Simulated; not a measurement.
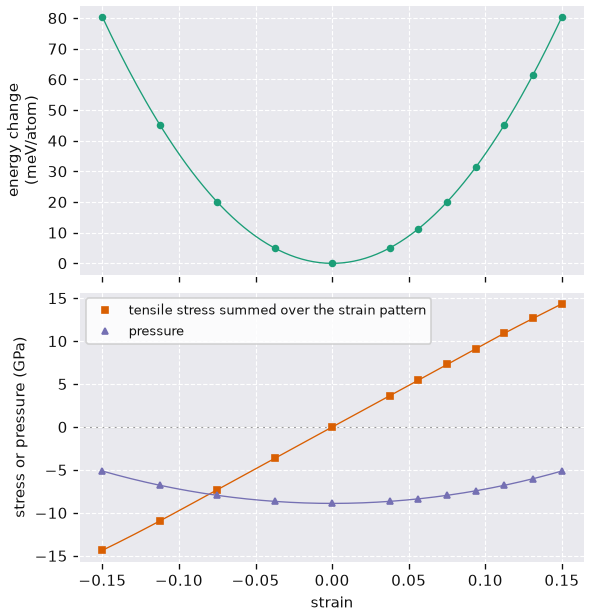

Plotted: energy change, tensile stress summed over the strain pattern and pressure against strain for ZnNi, space group Pm-3m (No. 221).

The given structure:
```yaml
crystal:
  lattice:
    - [2.90830, 0.00000, 0.00000]
    - [0.00000, 2.90830, 0.00000]
    - [0.00000, 0.00000, 2.90830]
  atoms:
    - { symbol: Zn, position: [0.50000, 0.50000, 0.50000] }
    - { symbol: Ni, position: [0.00000, 0.00000, 0.00000] }
```

Computed with an electronic-structure code: homogeneous strain of a crystal along one Voigt pattern with engineering shear, fractional coordinates fixed, by plane-wave density functional theory with PAW datasets, free energies less that of the undisturbed cell, pressure positive in compression; scalar-relativistic. Level: r2SCAN, collinear spin.

wave cutoff 500 eV; k mesh 16×16×16; occupations Gaussian; smearing width 0.15 eV; k shift (0, 0, 0) (mesh steps); start as given; strain pattern (0, 0, 0, 0, 0, 1) (xx yy zz yz xz xy with engineering shear).

The points at strain −0.1125, −0.0375, 0.075 and 0.15 follow from computed ones by symmetry.

Q: Is the starting structure at a minimum along this coordinate?

A: Yes: the energy rises on both sides of the starting structure, which is therefore a minimum along this path.

Q: What does the tensile stress summed over the strain pattern do across the range?

A: It rises from −14.3 GPa at strain −0.1500 to 14.3 GPa at 0.1500, and changes sign near 0.000.

Q: Read off the course of the pressure.

A: It goes from −5.114 GPa at strain −0.1500 to −5.114 GPa at 0.1500, not monotonically, with a low of −8.886 GPa at 0.0000.

Caveats: reference crystal is not relaxed; state may not be the lowest.

Time and hardware: 8 of the runs behind this (r2SCAN single point; inputs of 2 atoms) needed 47 s to 2.6 min of wall time each (median 2.1 min), on one thread of virtual AMD Turin (Zen 5). Launch command: `dft run input.yaml --threads 1 --pin off --max-ram 2560MiB --backend cpu --events-out ev --progress --plain --runs-dir out`. The hosts were shared, so the times are rough. The program was a development build.
